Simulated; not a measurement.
# MoS2 (P-3m1): phonons up a ladder of methods

Aim: how much do the phonons of MoS2 (P-3m1) hang on the functional and the potentials, and what does each cost?

Calculated with an electronic-structure code; DFT PBEsol, scalar-relativistic, plane waves, PAW; PAW set soft_1, in the first sound run; inputs show where later runs differ.

### Step 1. Starting point

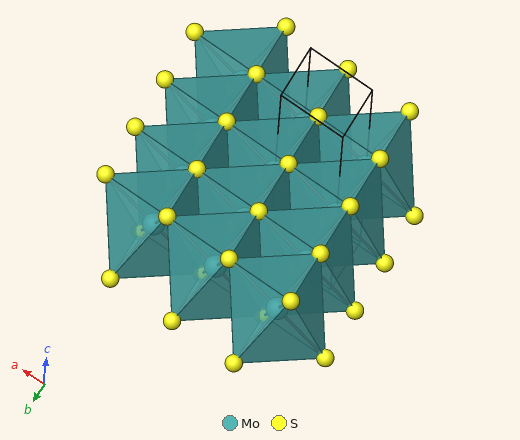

The cell as given, from a free direction (molybdenum teal, sulfur yellow). 2×3×1 cells are drawn. Some periodic images of atoms are drawn too.

### Step 2. Relaxation

The cell and atoms are relaxed, since residual forces and stress would shift the frequencies.

input.yaml

```yaml
crystal:
  lattice:
    - [3.2274645616, 0.0, 0.0]
    - [-1.6137322808, 2.7950663001, 0.0]
    - [0.0, 0.0, 6.31247342]
  atoms:
    - { symbol: Mo, position: [0.0, 0.0, 0.5] }
    - { symbol: S, position: [0.33333333, 0.66666667, 0.25531932] }
    - { symbol: S, position: [0.66666667, 0.33333333, 0.74468068] }
kpoints:
  mp_grid: { grid: [15, 15, 8] }
hamiltonian:
  xc: pbesol
  pseudopotentials: { kind: paw, paw: { folder: soft_1 }, xc_functional: pbe }
scf:
  occupations: { method: gaussian, width: 0.1 }
output:
  forces: true
  stress: true
  eigenvalues: true
  write_density: true
  write_potential: true
  elf: true
  volumetric_format: npy
relax:
  adjacent_minimum: "off"
  f_tol: 0.005
  max_steps: 80
  cell: { stress_tol: 0.05 }
```

Launch:

```sh
$ dft run input.yaml --threads 8 --pin off --max-ram 16384MiB --backend cpu --events-out ev --progress --plain --runs-dir out
```

Numbers of over 12 decimals in the logs are rounded to 6 here.

Output:

```text
Engine: dft, aarch64-unknown-linux-gnu
Pseudopotentials: kind: paw
Pseudopotential: Mo, paw, valence charge 14, recommended cutoff 420 eV (normal), soft_1/Mo.paw
Pseudopotential: S, paw, valence charge 6, recommended cutoff 420 eV (normal), soft_1/S.paw
Functional definition: PBEsol
  exchange = pbesol_x
  correlation = pbesol_c
Crystal: 3 atoms, lattice volume = 56.945 Å³
Basis set: ecut = 420 eV, 1137 PW (Γ), exchange–correlation on 48×48×90 points (8 copies of the dense FFT grid, shifted against one another)
Bands: 17, of which v1, the nominal top of the filled ones, is band 13 counted from 1 (12 counted from 0)
Symmetry: 12 space group operations
Space group: P-3m1 (ITA 164), of the structure as read, at distance tolerance 3.8e-5 Å
k-points: 192 of 1800
Non-local potential: Mo, projectors of the file, l = 0: 3, l = 1: 2, l = 2: 2, l = 3: 1
Non-local potential: S, projectors of the file, l = 0: 2, l = 1: 2, l = 2: 1
PAW form: soft (Blöchl's): semilocal exchange-correlation on the pseudo side does not see the compensation charge
PAW frozen core: Mo, regenerated for the run's functional, and the local potential with it (the file was generated under x = pbe(κ = 0.804, μ = 0.219515), c = pbe(β = 0.066725))
PAW frozen core: S, regenerated for the run's functional, and the local potential with it (the file was generated under x = pbe(κ = 0.804, μ = 0.219515), c = pbe(β = 0.066725))
PAW one-centre angular grid: Mo, 590 points (default); XC on 64 Gauss nodes
PAW one-centre angular grid: S, 110 points (default); XC on 64 Gauss nodes
Initial density: superposition of atomic densities (chi_scale 0.1, normalization cell, long waves kept (reshape's long-wave potential 0.08 eV rms))
Initial wavefunctions: pseudopotential atomic-orbital guess
Functional: x = pbesol(κ = 0.804, μ = 0.123457), c = pbesol(β = 0.046)
SCF iter   1: F=—  HF=-6670.128060 eV  |F-HF|=—  |Δ(HF+E_count)|=         —  Δρ=6.07e-2  dr2=2.66e0  ethr=3.10e-3  ⟨swp⟩=6.3  Hψ=19377  notcnv=0
preconditioner: auto → Kerker (q_TF=auto, 2.394 Å⁻¹)  [metal: Δε(μ)=0.008 eV  Ē_g=8.291 eV  σ=0.100 eV  W_gap=0.04  n_scr=10 (ndim 8)  ℏωp=20.9 eV  f_vac=0.007  D(μ)=1.25/eV (n_scr^D=4)]
SCF iter   2: F=—  HF=-6669.590031 eV  |F-HF|=—  |Δ(HF+E_count)|=   5.38e-1  Δρ=3.44e-2  dr2=8.78e-1  ethr=3.10e-3  ⟨swp⟩=2.7  Hψ=7277  notcnv=0  defer=5
SCF iter   3: F=—  HF=-6669.331843 eV  |F-HF|=—  |Δ(HF+E_count)|=   2.58e-1  Δρ=6.31e-3  dr2=8.65e-2  ethr=3.10e-3  ⟨swp⟩=2.0  Hψ=5379  notcnv=0  defer=5
SCF iter   4: F=—  HF=-6669.321091 eV  |F-HF|=—  |Δ(HF+E_count)|=   1.08e-2  Δρ=2.99e-3  dr2=1.27e-2  ethr=3.33e-4  ⟨swp⟩=1.6  Hψ=4918  notcnv=0  defer=5
SCF iter   5: F=—  HF=-6669.319453 eV  |F-HF|=—  |Δ(HF+E_count)|=   1.64e-3  Δρ=1.76e-3  dr2=3.09e-3  ethr=4.87e-5  ⟨swp⟩=2.5  Hψ=6327  notcnv=0  defer=5
SCF iter   6: F=—  HF=-6669.319311 eV  |F-HF|=—  |Δ(HF+E_count)|=   1.41e-4  Δρ=2.31e-4  dr2=4.69e-5  ethr=1.19e-5  ⟨swp⟩=2.4  Hψ=4958  notcnv=0  defer=5
SCF iter   7: F=—  HF=-6669.319349 eV  |F-HF|=—  |Δ(HF+E_count)|=   3.75e-5  Δρ=7.73e-5  dr2=4.66e-6  ethr=1.80e-7  ⟨swp⟩=2.1  Hψ=5061  notcnv=0  defer=5
SCF iter   8: F=—  HF=-6669.319354 eV  |F-HF|=—  |Δ(HF+E_count)|=   5.11e-6  Δρ=1.77e-5  dr2=1.79e-7  ethr=1.79e-8  ⟨swp⟩=2.0  Hψ=4963  notcnv=0  defer=5
SCF iter   9: F=-6669.319354 eV  HF=-6669.319354 eV  |F-HF|=1.55e-8  |Δ(HF+E_count)|=   2.19e-7  Δρ=3.99e-6  dr2=1.12e-8  ethr=3.85e-10  ⟨swp⟩=12.9  Hψ=26781  notcnv=0
SCF 1 converged in 9 iterations: F = -6669.319354 eV  dr2 = 1.12e-8
  greatest PAW one-centre occupation: 0.999 electrons in one spin orbital (limit 2), on the Mo atom at site 0 (counted from 0), in its partial waves of l = 0
relax step   1: F+E_penalty+E_count = -6669.31935398 eV  Δ(F+E_penalty+E_count) = +0.000e0 eV  max|allowed force component| = 4.725e-3 eV/Å  Δτ_max = 0.0000 Å  P = -3.344 GPa  Ω = 56.945 Å³  (9 SCF iters, dr2 threshold 1.00e-7 eV, accepted)
Crystal: 3 atoms, lattice volume = 50.938 Å³
Basis set: ecut = 420 eV, 1017 PW (Γ), exchange–correlation on 48×48×90 points (8 copies of the dense FFT grid, shifted against one another)
Initial density: handed on by an earlier stage of this run
Initial wavefunctions: those handed on with the density
iter 1 solved again at ethr=6.25e-4 eV; its pass at ethr=3.10e-3 eV (dr2=1.63e-1 eV) is discarded
SCF iter   1: F=—  HF=-6669.384956 eV  |F-HF|=—  |Δ(HF+E_count)|=         —  Δρ=1.05e-2  dr2=1.66e-1  ethr=6.25e-4  ⟨swp⟩=1.3  Hψ=22730  notcnv=0
preconditioner: auto → Kerker (q_TF=auto, 2.439 Å⁻¹)  [metal: Δε(μ)=0.006 eV  Ē_g=8.097 eV  σ=0.100 eV  W_gap=0.04  n_scr=10 (ndim 8)  ℏωp=22.1 eV  f_vac=0.002  D(μ)=0.93/eV (n_scr^D=2)]
SCF iter   2: F=—  HF=-6669.367310 eV  |F-HF|=—  |Δ(HF+E_count)|=   1.76e-2  Δρ=5.92e-3  dr2=6.73e-2  ethr=6.25e-4  ⟨swp⟩=1.3  Hψ=3353  notcnv=0
SCF iter   3: F=—  HF=-6669.356299 eV  |F-HF|=—  |Δ(HF+E_count)|=   1.10e-2  Δρ=1.49e-3  dr2=2.00e-3  ethr=2.59e-4  ⟨swp⟩=2.1  Hψ=4389  notcnv=0
SCF iter   4: F=—  HF=-6669.356270 eV  |F-HF|=—  |Δ(HF+E_count)|=   2.90e-5  Δρ=4.37e-4  dr2=5.46e-4  ethr=7.68e-6  ⟨swp⟩=2.3  Hψ=4830  notcnv=0
SCF iter   5: F=—  HF=-6669.356247 eV  |F-HF|=—  |Δ(HF+E_count)|=   2.29e-5  Δρ=1.46e-4  dr2=2.00e-5  ethr=2.10e-6  ⟨swp⟩=2.1  Hψ=4483  notcnv=0
SCF iter   6: F=—  HF=-6669.356258 eV  |F-HF|=—  |Δ(HF+E_count)|=   1.12e-5  Δρ=4.31e-5  dr2=1.28e-6  ethr=7.68e-8  ⟨swp⟩=2.8  Hψ=5724  notcnv=0
SCF iter   7: F=-6669.356258 eV  HF=-6669.356258 eV  |F-HF|=1.21e-8  |Δ(HF+E_count)|=   3.97e-7  Δρ=9.41e-6  dr2=7.56e-8  ethr=1.15e-9  ⟨swp⟩=13.4  Hψ=28510  notcnv=0
SCF 2 converged in 7 iterations: F = -6669.356258 eV  dr2 = 7.56e-8
relax step   2: F+E_penalty+E_count = -6669.35625821 eV  Δ(F+E_penalty+E_count) = -3.690e-2 eV  max|allowed force component| = 1.083e-1 eV/Å  Δτ_max = 0.1113 Å  P = +1.797 GPa  Ω = 50.938 Å³  energy of the carried Pulay correction = +1.100e-3 eV  (7 SCF iters, dr2 threshold 3.00e-7 eV, accepted)
Crystal: 3 atoms, lattice volume = 53.388 Å³
iter 1 solved again at ethr=1.38e-4 eV; its pass at ethr=3.10e-3 eV (dr2=3.58e-2 eV) is discarded
SCF iter   1: F=—  HF=-6669.377246 eV  |F-HF|=—  |Δ(HF+E_count)|=         —  Δρ=4.63e-3  dr2=3.24e-2  ethr=1.38e-4  ⟨swp⟩=1.6  Hψ=21422  notcnv=0
preconditioner: auto → LDOS  [metal: Δε(μ)=0.010 eV  Ē_g=8.011 eV  σ=0.100 eV  W_gap=0.06  n_scr=10 (ndim 8)  ℏωp=21.6 eV  f_vac=0.014  D(μ)=1.14/eV (n_scr^D=2)  β→1.0]
SCF iter   2: F=—  HF=-6669.376058 eV  |F-HF|=—  |Δ(HF+E_count)|=   1.19e-3  Δρ=3.67e-3  dr2=2.53e-2  ethr=1.25e-4  ⟨swp⟩=3.2  Hψ=6699  notcnv=0
SCF iter   3: F=—  HF=-6669.371192 eV  |F-HF|=—  |Δ(HF+E_count)|=   4.87e-3  Δρ=3.88e-4  dr2=1.39e-4  ethr=9.75e-5  ⟨swp⟩=2.0  Hψ=4556  notcnv=0
SCF iter   4: F=—  HF=-6669.371179 eV  |F-HF|=—  |Δ(HF+E_count)|=   1.38e-5  Δρ=9.89e-5  dr2=3.91e-6  ethr=5.36e-7  ⟨swp⟩=3.2  Hψ=6105  notcnv=0
SCF iter   5: F=-6669.371179 eV  HF=-6669.371179 eV  |F-HF|=7.37e-8  |Δ(HF+E_count)|=   3.47e-7  Δρ=1.92e-5  dr2=1.38e-7  ethr=1.15e-9  ⟨swp⟩=14.3  Hψ=29572  notcnv=0
SCF 3 converged in 5 iterations: F = -6669.371179 eV  dr2 = 1.38e-7
relax step   3: F+E_penalty+E_count = -6669.37117908 eV  Δ(F+E_penalty+E_count) = -1.492e-2 eV  max|allowed force component| = 2.427e-2 eV/Å  Δτ_max = 0.0507 Å  P = -0.396 GPa  Ω = 53.388 Å³  energy of the carried Pulay correction = +6.377e-4 eV  (5 SCF iters, dr2 threshold 3.00e-7 eV, accepted)
[...]
relax step   4: F+E_penalty+E_count = -6669.37242718 eV  Δ(F+E_penalty+E_count) = -1.248e-3 eV  max|allowed force component| = 6.977e-4 eV/Å  Δτ_max = 0.0138 Å  P = -0.095 GPa  Ω = 52.820 Å³  energy of the carried Pulay correction = +7.397e-4 eV  (6 SCF iters, dr2 threshold 3.00e-7 eV, accepted)
[...]
relax step   5: F+E_penalty+E_count = -6669.37234699 eV  Δ(F+E_penalty+E_count) = +8.019e-5 eV  max|allowed force component| = 8.184e-2 eV/Å  Δτ_max = 0.0040 Å  P = +0.505 GPa  Ω = 52.515 Å³  energy of the carried Pulay correction = +7.916e-4 eV  (6 SCF iters, dr2 threshold 9.55e-8 eV, rejected (line search))
[...]
relax step   6: F+E_penalty+E_count = -6669.37261495 eV  Δ(F+E_penalty+E_count) = -1.878e-4 eV  max|allowed force component| = 1.323e-4 eV/Å  Δτ_max = 0.0043 Å  P = -0.061 GPa  Ω = 52.683 Å³  energy of the carried Pulay correction = +7.626e-4 eV  (8 SCF iters, accepted)
[...]
relax step   7: F+E_penalty+E_count = -6669.37285635 eV  Δ(F+E_penalty+E_count) = -2.414e-4 eV  max|allowed force component| = 1.769e-3 eV/Å  Δτ_max = 0.0119 Å  P = +0.028 GPa  Ω = 52.313 Å³  energy of the carried Pulay correction = +8.246e-4 eV  (6 SCF iters, dr2 threshold 4.65e-8 eV, accepted)
Initial wavefunctions: pseudopotential atomic-orbital guess (no wavefunctions were taken with the density)
iter 1 solved again at ethr=1.09e-6 eV; its pass at ethr=3.10e-3 eV (dr2=2.82e-4 eV) is discarded
SCF iter   1: F=—  HF=-6669.372088 eV  |F-HF|=—  |Δ(HF+E_count)|=         —  Δρ=9.27e-5  dr2=6.28e-7  ethr=1.09e-6  ⟨swp⟩=3.5  Hψ=28406  notcnv=0
eigensolver tolerance schedule: the retry pair's looser diagonalisation over-reported the residual by 448.46 of it (diagonalisation noise at 0.19 of the residual, at the tolerance the schedule requests for it); recorded, not acted on — ethr = c·dr2/N_el stays at c = 1.0e-1
preconditioner: auto → Kerker (q_TF=auto, 2.428 Å⁻¹)  [metal: Δε(μ)=0.015 eV  Ē_g=8.029 eV  σ=0.100 eV  W_gap=0.08  n_scr=10 (ndim 8)  ℏωp=21.8 eV  f_vac=0.008  D(μ)=1.12/eV (n_scr^D=2)]
SCF iter   2: F=—  HF=-6669.372089 eV  |F-HF|=—  |Δ(HF+E_count)|=   1.14e-6  Δρ=4.91e-5  dr2=1.75e-7  ethr=2.42e-9  ⟨swp⟩=3.2  Hψ=6605  notcnv=0
SCF iter   3: F=—  HF=-6669.372089 eV  |F-HF|=—  |Δ(HF+E_count)|=   3.11e-7  Δρ=3.26e-6  dr2=4.82e-9  ethr=6.74e-10  ⟨swp⟩=2.7  Hψ=5591  notcnv=0
SCF iter   4: F=—  HF=-6669.372089 eV  |F-HF|=—  |Δ(HF+E_count)|=   1.52e-9  Δρ=1.03e-6  dr2=1.50e-9  ethr=1.85e-11  ⟨swp⟩=1.9  Hψ=3978  notcnv=0
SCF iter   5: F=—  HF=-6669.372089 eV  |F-HF|=—  |Δ(HF+E_count)|=  1.46e-10  Δρ=3.48e-7  dr2=1.60e-10  ethr=5.78e-12  ⟨swp⟩=2.4  Hψ=4728  notcnv=0
SCF iter   6: F=-6669.372089 eV  HF=-6669.372089 eV  |F-HF|=4.55e-12  |Δ(HF+E_count)|=  5.46e-12  Δρ=1.19e-7  dr2=1.08e-11  ethr=1.00e-12  ⟨swp⟩=8.6  Hψ=18180  notcnv=0
SCF 8 converged in 6 iterations: F = -6669.372089 eV  dr2 = 1.08e-11
relax step   8: F+E_penalty+E_count = -6669.37208946 eV  Δ(F+E_penalty+E_count) = +7.669e-4 eV  max|allowed force component| = 2.085e-3 eV/Å  Δτ_max = 0.0000 Å  P = +0.026 GPa  Ω = 52.313 Å³  stress off target by 3.21e-2 GPa  SCF on the basis re-selected at this cell (its energy is not comparable with the rows above)  (6 SCF iters)
basis re-selected at this cell: Δ(F+E_penalty+E_count) = +7.669e-4 eV, ΔP = -0.002 GPa vs the last step (what re-selecting the basis moved, of the pressure what is left beyond the Pulay correction that the steps carried, after the strain that the cell walked since its last selection, with what the two solves' SCF thresholds leave and, on support functions, any second-order correction that the steps lacked; it is no m [...]
SCF converged after 6 iterations
Free energy (F): -6669.372089 eV
Harris-Foulkes:  -6669.372089 eV  (|F-HF|=4.55e-12)
Internal energy: -6669.366501 eV  (E = F + TS)
E sigma→0 (E₀):  -6669.369295 eV
Entropy (-TS):   -0.005588 eV (-1.863 meV/atom)
Fermi energy:    11.422104 eV
--- Per-component energies (eV) ---
  E_band       = -147.697276
  E_kinetic    = 634.129654
  E_local      = -1898.539822  (includes V_loc(G=0)·N_el)
  E_nonlocal   = 219.517360
  E_hartree    = 730.975306
  E_xc         = -351.540284
  E_vxc        = -384.830053  (∫ρ·V_xc dr)
  E_paw        = -4338.690051  (= ΣΔE_a)
  E_vpaw       = -179.925045  (= ΣTr[D̂ρ^β])
  E_aug_tail   = 0.000042  (compensation charges beyond the density's cutoff)
  E_ewald      = -1665.551905
  E_core_change = 0.333199  (= ΣΔE_core)
  E_smearing   = -0.005588  (= −TS)
  E_closure    = -0.000000  (closes the sum)
  Σ components = -6669.372089   (vs F -6669.372089, Δ=0.00e0)
--- Forces (eV/Å), atoms counted from 1 ---
  atom   1  Mo     0.00000000     0.00000000     0.00000000
  atom   2  S      0.00000000     0.00000000    -0.00208509
  atom   3  S     -0.00000000    -0.00000000     0.00208509
  max |Σ_I F_I| component: 1.16e-18 eV/Å
--- Stress (GPa, compression-positive) ---
        0.023448       0.000000       0.000000
        0.000000       0.023448       0.000000
        0.000000       0.000000       0.032059
  P = ⅓ Tr σ = 0.0263 GPa (0.263 kbar)
--- Band table (eV; the first three rows and the last of 192) ---
  k-point 0: bands = [... 9 lower, 9.6615, 9.8212, 10.5191, 10.5191, 11.3732, 11.3732, 14.5827, 14.5827]
  k-point 1: bands = [... 9 lower, 9.0088, 10.3682, 10.5175, 10.5175, 11.3545, 11.3545, 14.6210, 14.6210]
  k-point 2: bands = [... 9 lower, 8.2489, 10.5138, 10.5138, 10.8325, 11.3105, 11.3105, 14.7138, 14.7138]
  k-point 191: bands = [... 9 lower, 7.2472, 7.4568, 7.4568, 11.5549, 11.5549, 12.3781, 15.2985, 15.2985]
--- Relaxed structure (7 steps of the walk, 6 accepted, 1 SCFs on fresh bases) ---
  F+E_penalty+E_count = -6669.37208946 eV   max|allowed force component| = 2.085e-3 eV/Å   (the final SCF, on the basis selected at the relaxed cell)
  cell:  # Å, volume = 52.3129 Å³
    - [3.140792, 0, 0]
    - [-1.570396, 2.720006, -5.874285792704196e-18]
    - [0, -1.3266688137668389e-17, 6.123505]
  atoms:
    - { symbol: Mo, position: [0, 0.0, 0.500000] }
    - { symbol: S, position: [0.333333, 0.666667, 0.240969] }
    - { symbol: S, position: [0.666667, 0.333333, 0.759031] }
```

Elapsed: 13 s, on 8 threads of Arm Neoverse V1, shared host; peak memory 0.53 GiB; 93 s of CPU time.

Relaxation path:

| step | energy less that of the first step (eV) | largest force component (eV/Å) | pressure (GPa) | volume (Å³) |
| --- | --- | --- | --- | --- |
| 1 | 0.0000 | 0.0047 | -3.34 | 56.94 |
| 2 | -0.0369 | 0.1083 | 1.80 | 50.94 |
| 3 | -0.0518 | 0.0243 | -0.40 | 53.39 |
| 4 | -0.0531 | 0.0007 | -0.10 | 52.82 |
| 5 | -0.0530 | 0.0818 | 0.50 | 52.51 |
| 6 | -0.0533 | 0.0001 | -0.06 | 52.68 |
| 7 | -0.0535 | 0.0018 | 0.03 | 52.31 |
| 8* | -0.0527 | 0.0021 | 0.03 | 52.31 |

Relaxation steps marked * repeat the geometry before them on a plane-wave basis chosen anew for their cell, so energy and pressure can jump there. Relaxation step 5 was tried and not accepted.

The run keeps the 12 symmetry operations that it works with, so distortions that break them were not tested.

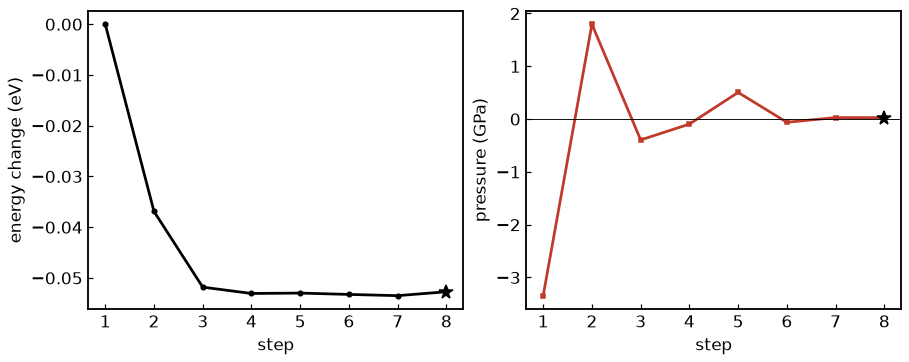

Energy and pressure along the relaxation. Stars mark steps on a basis chosen anew.

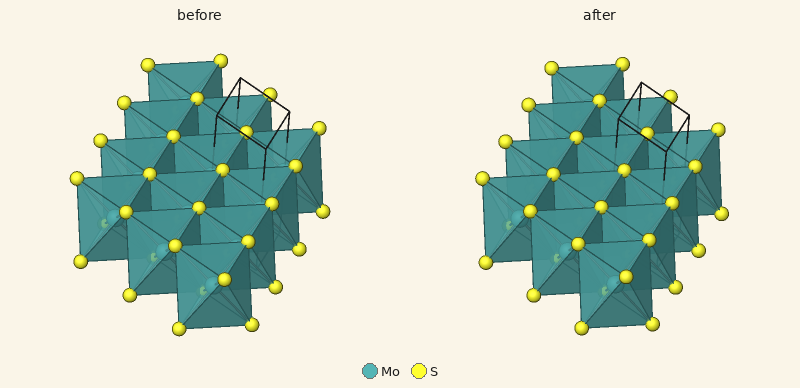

The structure before and after the relaxation, drawn at the same scale.

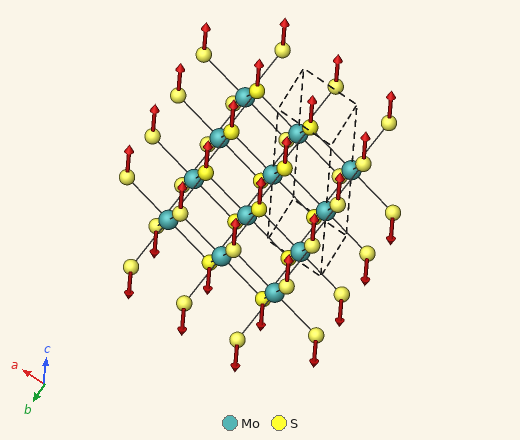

Displacements in the relaxation, exaggerated, measured against the changing cell; the longest in the cell stands for 0.09 Å. 2×3×1 cells are drawn. Some periodic images of atoms are drawn too.

| conventional cell, symmetrised | before | after | change |
| --- | --- | --- | --- |
| a (Å) | 3.227 | 3.141 | -2.7 % |
| b (Å) | 3.227 | 3.141 | -2.7 % |
| c (Å) | 6.312 | 6.124 | -3.0 % |
| volume (Å³/atom) | 18.98 | 17.44 | -8.1 % |

The atoms that moved most (Å, as changes of fractional coordinates times the final cell):

| atom | dx | dy | dz | length |
| --- | --- | --- | --- | --- |
| S2 | 0.000 | 0.000 | -0.088 | 0.088 |
| S3 | 0.000 | 0.000 | 0.088 | 0.088 |

The relaxed structure:

```
Mo S
1.0
     3.14079    0.00000    0.00000
    -1.57040    2.72001    0.00000
     0.00000    0.00000    6.12351
Mo S
1 2
Direct
  0.00000 0.00000 0.50000
  0.33333 0.66667 0.24097
  0.66667 0.33333 0.75903
```

This step gave:

```yaml
pressure: 0.02632 GPa
volume_per_atom: 17.44 Å³
gap_on_the_k_mesh: 0 eV
```

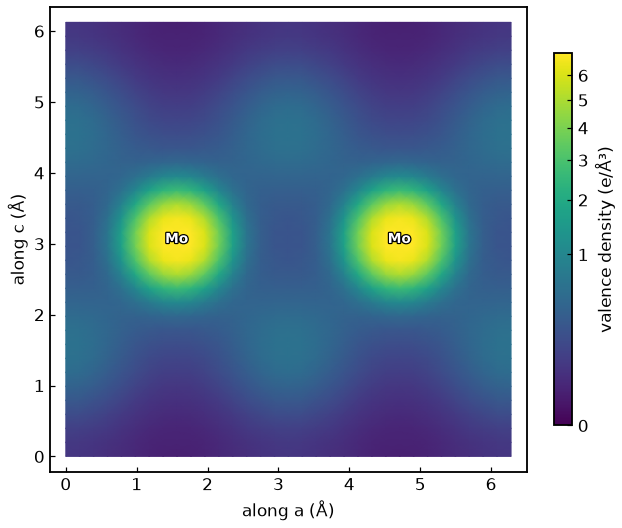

Valence density in the ac plane at fractional y = 0.000, with atoms of Mo within 0.2 Å of it. It is the smooth field of the valence electrons, not physical close to the nuclei. The map starts off the cell's origin, so that atoms lie inside it. The colour scale is stretched toward low values.

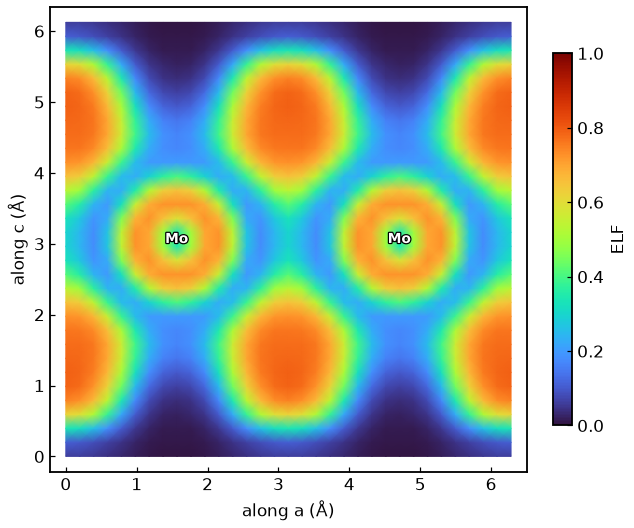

ELF in the ac plane at fractional y = 0.000, with atoms of Mo within 0.2 Å of it. It is the smooth field of the valence electrons, not physical close to the nuclei. The map starts off the cell's origin, so that atoms lie inside it.

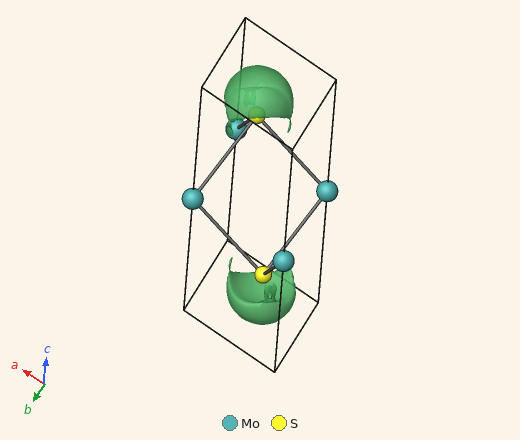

Surface of ELF = 0.85.

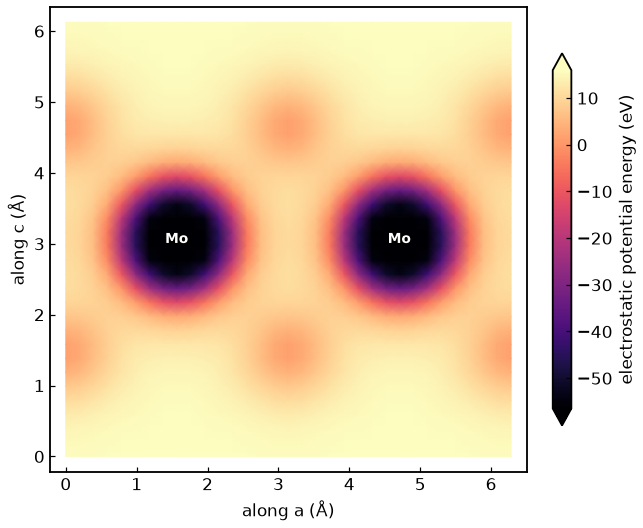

Electrostatic potential energy in the ac plane at fractional y = 0.000, with atoms of Mo within 0.2 Å of it. With pseudopotentials it is smooth inside the atoms' cores, unlike the true potential. The map starts off the cell's origin, so that atoms lie inside it.

In this step the volume went from 18.98 to 17.44 Å³/atom.

[end of part 1 of 3]

[Logs are printed without paths, hosts, clocks, repeated set-up lines and the standing remarks that a program may print on its own settings, such as how far it seeks lower states.]

[Hosts, paths, dates, database ids (printed as entryN), source tags and the programs' standing remarks are cut or masked in the printed files.]
